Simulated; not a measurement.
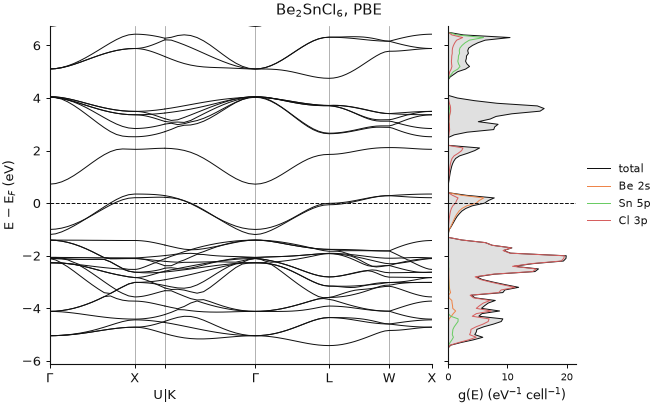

Write a caption that states what the plot shows.

Band structure and density of states of Be2SnCl6, space group Fm-3m (No. 225), 9 atoms in the cell. DFT PBE, scalar-relativistic, plane waves, PAW, no spin polarisation, 8×8×8 k mesh, 420 eV cutoff. Energies are counted from the Fermi level. The partial curves are projected on Löwdin-orthogonalised atomic shells; they sum to less than the total at higher energies, where shells without a projector contribute.

A metal: 2 bands cross the Fermi level along this path. At Γ the nearest levels lie 1.00 eV below and 0.72 eV above the Fermi level. The density of states at the Fermi level isn't well fixed here: it changes fast, and within 0.3 eV it runs from 2.3 to 7.8 per eV and cell.

The structure is an invented one, so it need not be a known or stable phase.

The PBE single point behind this (9 atoms in its input) needed 91 s of wall time on one thread of Intel Xeon 6975P-C (Granite Rapids). The host was shared, so the time is rough. The program was a development build.
